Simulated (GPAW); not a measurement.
# Mg2Si (Fm-3m): G0W0 with GPAW, start to end, part 2 of 2

Aim: the G0W0 gap of Mg2Si (Fm-3m) on PBE, step by step.

GPAW 26.7.0; PBE and many-body steps on it, plane waves. Known limits of the many-body steps: not at the basis limit; coarse k mesh.

So far. Step 3 (Bands along the symmetry lines): The gap is 0.204 eV, as in the run before at this level. Step 4 (Empty states on the mesh, 4×4×4 mesh, 765 bands): On this mesh the gap is 0.204 eV.

## (5) Screening and self-energy, 4×4×4 mesh, 351 bands, screening to 180 eV

Now the one-shot GW correction: screening in the RPA, then the self-energy of the levels asked for.

This step: G0W0 on PBE, plane waves, PAW.

run.py reads:

```python
import json
import numpy as np
from gpaw.mpi import world
from gpaw.response.g0w0 import G0W0

gw = G0W0('full.gpw',
    filename='gw',
    kpts=[0, 5],
    bands=(10, 14),
    ecut=180,
    nbands=351,
    integrate_gamma='WS',
    ppa=True)
gw.calculate()
res = {mode: {k: v for k, v in r.items() if k != 'sigma_eskwn'}
       for mode, r in gw.all_results.items()}

if world.rank == 0:
    with open('result.json', 'w') as f:
        json.dump(res, f, default=lambda x: x.tolist())
```

The run is started by

```sh
mpirun -n 8 gpaw python run.py
```

Numbers of over 12 decimals in the logs are rounded to 6 here.

Output:

```text
Using integrator: PointIntegrator
FrequencyGridDescriptor(from 0.000+0.000j to 0.000+27.211j eV, 2 points)
Nonperiodic BCs:  [False False False]
Using integrator: PointIntegrator
FrequencyGridDescriptor(from 0.000+0.000j to 0.000+27.211j eV, 2 points)
Nonperiodic BCs:  [False False False]
  ___  _ _ _
 |   || | | |
 | | || | | |
 |__ ||_____|
 |___|

BZ k-points: Symmetries present (total): 48

  [... matrices ...]
64 k-points: 4 x 4 x 4 Monkhorst-Pack grid + [1/8,1/8,1/8]
8 k-points in the irreducible part of the Brillouin zone
       k-points in crystal coordinates                weights
   0:     0.00000000    0.00000000    0.00000000          1/64
   1:     0.25000000    0.25000000    0.00000000          6/64
   2:     0.25000000    0.25000000    0.25000000          8/64
   3:     0.50000000    0.25000000   -0.25000000          6/64
   4:     0.50000000    0.25000000    0.25000000         12/64
   5:     0.50000000    0.50000000    0.00000000          3/64
   6:     0.50000000    0.50000000    0.25000000         24/64
   7:     0.50000000    0.50000000    0.50000000          4/64

Distributing spins, k-points and bands (1 x 2 x 4) over 8 processes
Number of blocks: 1

Quasi particle states:
k-points (IBZ indices): [0, 5]
Band range: (10, 14)
  [... matrices ...]
Computational parameters:
Plane wave cut-off: 180 eV
Number of bands: 351
Coulomb cutoff: None
Broadening: 0.1 eV

fxc modes: GW
Kernel: RPA
Using Godby-Needs plasmon-pole approximation:
  Fitting energy: i*E0, E0 = 1.000 Hartree
Summing all q:

Calculating screened Coulomb potential
No Coulomb truncation
FrequencyGridDescriptor(from 0.000+0.000j to 0.000+27.211j eV, 2 points)
Removing empty qpoint cache files...

Calculating chi0 body with:
    Ground state adapter containing:
    Number of spins: 1
    Number of kpoints: 64
    Number of irreducible kpoints: 8
    Number of completely occupied states: 12
    Number of partially occupied states: 12
    Occupied states memory: 2.53125 M / cpu

    Linear response parametrization:
    q_c: [0.0, 0.0, 0.0]
    Number of frequency points: 2
    Planewave cutoff: 180.0
    Number of bands: 351
    Number of planewaves: 339
    Broadening (eta): 1e-06
    comm.size: 8
    kncomm.size: 8
    blockcomm.size: 1

    Memory estimate of potentially large arrays:
        chi0_wGG: 3.507111 M / cpu
Integrating chi0 body.

Symmetries of q_c:
    Direct symmetries (Uq -> q): 48
    Indirect symmetries (TUq -> q): 0
In total 48 allowed symmetries.

  [... matrices ...]
8 groups of equivalent kpoints. 87.5% reduction.

Integral kind: response function
Integrating chi0 head and wings.

Symmetries of q_c:
    Direct symmetries (Uq -> q): 48
    Indirect symmetries (TUq -> q): 0
In total 48 allowed symmetries.

  [... matrices ...]
8 groups of equivalent kpoints. 87.5% reduction.

Integral kind: response function wings

Calculating chi0 body with:
    Ground state adapter containing:
    Number of spins: 1
    Number of kpoints: 64
    Number of irreducible kpoints: 8
    Number of completely occupied states: 12
    Number of partially occupied states: 12
    Occupied states memory: 2.53125 M / cpu

    Linear response parametrization:
[... the further q-points ...]

Results:
f:      Occupation numbers
eps:     KS-eigenvalues [eV]
vxc:     KS vxc [eV]
exx:     Exact exchange [eV]
sigma:   Self-energies [eV]
dsigma:  Self-energy derivatives
Z:       Renormalization factors
qp:      QP-energies [eV]

k-point 0 (0): (0.000, 0.000, 0.000)                GW
band       f     eps     vxc     exx   sigma  dsigma       Z      qp
                                                                   GW
  10   1.000   4.109 -11.334 -12.532   0.415  -0.322   0.757   3.516
  11   1.000   4.109 -11.334 -12.532   0.415  -0.322   0.757   3.516
  12   0.000   5.991 -11.117  -7.024  -4.176  -0.304   0.767   5.928
  13   0.000   6.677  -9.855  -5.880  -3.992  -0.301   0.769   6.664

k-point 1 (5): (0.500, 0.500, 0.000)                GW
band       f     eps     vxc     exx   sigma  dsigma       Z      qp
                                                                   GW
  10   1.000   2.166 -10.687 -12.832   1.282  -0.344   0.744   1.524
  11   1.000   2.166 -10.687 -12.832   1.282  -0.344   0.744   1.524
  12   0.000   4.313  -8.128  -4.841  -3.521  -0.284   0.779   4.131
  13   0.000   4.524  -9.799  -6.324  -3.517  -0.295   0.772   4.491
```

Elapsed: 3.3 min, on 8 MPI ranks of Intel Xeon Platinum 8259CL at 2.50GHz (Skylake/Cascade Lake), shared host; peak memory 3.2 GiB.

Numbers from this step:

```
G0W0 gap on the points computed              : 0.6145 eV
least direct G0W0 gap on the computed points : 2.412 eV
Z at the valence top                         : 0.7566
Z at the conduction bottom                   : 0.7789
starting gap on the mesh                     : 0.2040 eV
k of the valence top                         : 0, 0, 0
k of the conduction bottom                   : 0.5, 0.5, 0
```

The gap on the mesh goes from 0.20 eV to 0.61 eV, a correction of +0.41 eV.

Limits: finite bands, cutoff and mesh; coarse k mesh. v1 is the top filled band, c1 the lowest empty one. Levels before and after the correction, in eV, zero at the valence-band top of each column:

|  | conduction bottom | valence top |
| --- | --- | --- |
| Kohn-Sham | 0.20 | 0.00 |
| G0W0 | 0.61 | 0.00 |

|  | level | energy (eV) |
| --- | --- | --- |
| Kohn-Sham | Γ v2-v1 | 0.000 |
| Kohn-Sham | Γ c1 | 1.883 |
| Kohn-Sham | Γ c2 | 2.568 |
| Kohn-Sham | (0.5 0.5 0) v2-v1 | -1.943 |
| Kohn-Sham | (0.5 0.5 0) c1 | 0.204 |
| Kohn-Sham | (0.5 0.5 0) c2 | 0.415 |
| G0W0 | Γ v2-v1 | 0.000 |
| G0W0 | Γ c1 | 2.412 |
| G0W0 | Γ c2 | 3.148 |
| G0W0 | (0.5 0.5 0) v2-v1 | -1.992 |
| G0W0 | (0.5 0.5 0) c1 | 0.615 |
| G0W0 | (0.5 0.5 0) c2 | 0.975 |

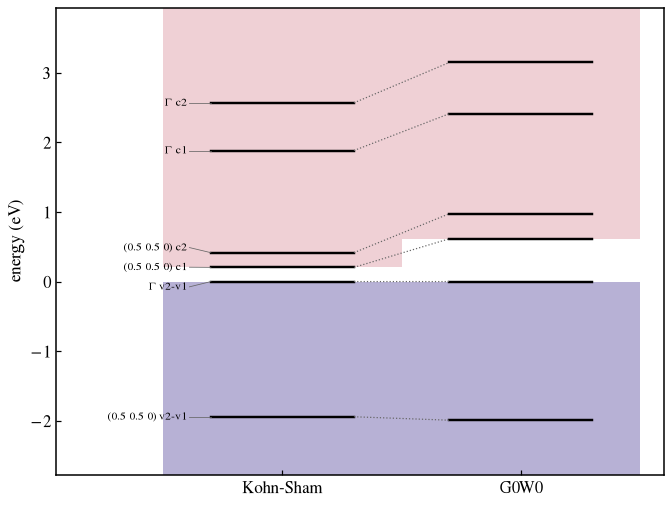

Levels before and after the correction. Shaded: valence and conduction bands.

## (6) Where the time went

Times are wall times on 8 MPI ranks of Intel Xeon Platinum 8259CL at 2.50GHz (Skylake/Cascade Lake), shared host, good to a factor of about two.

| step | time | share | memory (GiB) |
| --- | --- | --- | --- |
| ground state | 7 s | 3 % | 1.3 |
| bands along the symmetry lines | 8.8 s | 4 % | 1.4 |
| empty states on the mesh | 9.2 s | 4 % | 2.4 |
| screening and self-energy | 3.3 min | 89 % | 3.2 |

## (7) Outcome

```json
{
 "PBE gap": "0.20 eV, indirect",
 "G0W0 gap on the mesh": "0.61 eV",
 "GW settings": "4×4×4 mesh, 351 bands, screening to 180 eV, Godby-Needs plasmon pole",
 "known limits": "not at the basis limit; coarse k mesh"
}
```

What this shows: G0W0 moves the gap on the mesh from 0.20 eV to 0.61 eV (+0.41 eV), with Z of 0.76 and 0.78 at the edges. Only 2 of the mesh's irreducible points were corrected, so a valley elsewhere could overtake. The dearest step here is «screening and self-energy». Bands and cutoff are finite, so the gap is not at the basis limit. The miss can reach some tenths of an eV and take either sign; the mesh is an error of its own. These stock PAW sets were not made for GW. In the G0W0 run levels were corrected at 2 k points alone, so a gap called «on the mesh» is the least over those, and an edge elsewhere would be missed. The 4×4×4 mesh is coarse for this cell, which bears on the long-range parts of exchange and screening.

[Paths, hosts, dates, memory and timing lines, banners, echoed tables and standing remarks are left out of the program output.]

[Logs are printed without paths, hosts, clocks, repeated set-up lines and the standing remarks that a program may print on its own settings, such as how far it seeks lower states.]

[Runs of the session that timed out or met a known fault of the program may be left out.]

[Hosts, paths, dates, database ids (printed as entryN), source tags and the programs' standing remarks are cut or masked in the printed files.]
